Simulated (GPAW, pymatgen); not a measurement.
# Which functional gets the lattice constants of Be right?

Beryllium (space group P6₃/mmc, No. 194), a = 2.285 Å and c = 3.584 Å, as measured (Acta Crystallographica, Section B 40, 169 (1984)). The cell and the atoms were relaxed at zero pressure with three functionals in GPAW.

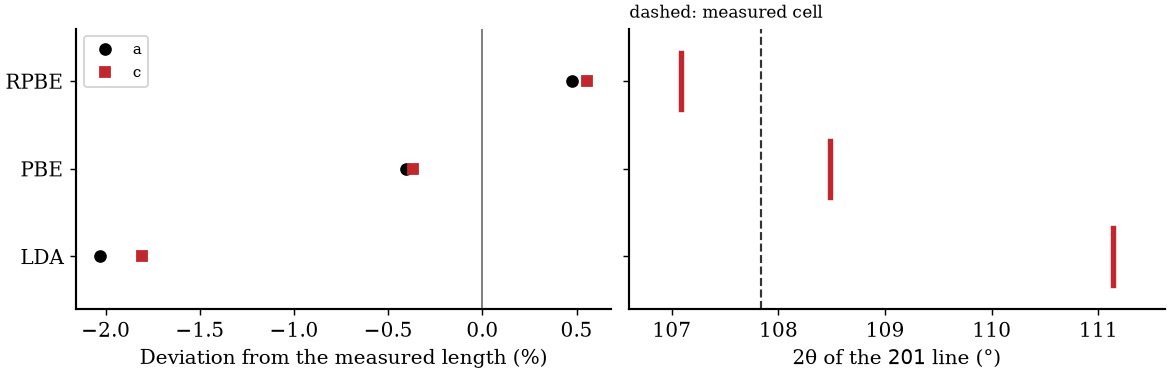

PBE comes closest to the measured volume (−1.2 %); LDA gives the smallest cell (−5.7 %) and RPBE the largest (+1.5 %). In a powder pattern that matters: with Cu Kα radiation (1.5418 Å) the (201) line stands at 107.84° for the measured cell and between 107.09° and 111.14° for the computed ones. The computed cells leave out thermal expansion and zero-point motion, which usually make a real cell slightly larger; the temperature of the measurement isn't recorded.

| functional | a (Å) | c (Å) | volume (%) |
| --- | --- | --- | --- |
| measured | 2.285 | 3.584 |  |
| LDA | 2.239 | 3.519 | −5.7 |
| PBE | 2.276 | 3.571 | −1.2 |
| RPBE | 2.296 | 3.604 | +1.5 |

Measured cost of the runs behind these results (Be), on shared hosts:

| program | run | level | atoms | k-mesh | cutoff | hardware | wall time |
| --- | --- | --- | --- | --- | --- | --- | --- |
| pymatgen | X-ray powder pattern | – | – | – | – | 3 threads of Intel Xeon at 2.80GHz (Skylake/Cascade Lake) | 2.9 s |
| GPAW | relaxation | LDA | 2 | 16×16×9 | 700 eV | 4 MPI ranks of Arm Neoverse V1 | 24 s |
| GPAW | relaxation | PBE | 2 | 16×16×9 | 700 eV | 4 MPI ranks of Arm Neoverse V1 | 15 s |
| GPAW | relaxation | RPBE | 2 | 16×16×9 | 700 eV | 4 MPI ranks of Arm Neoverse V1 | 14 s |
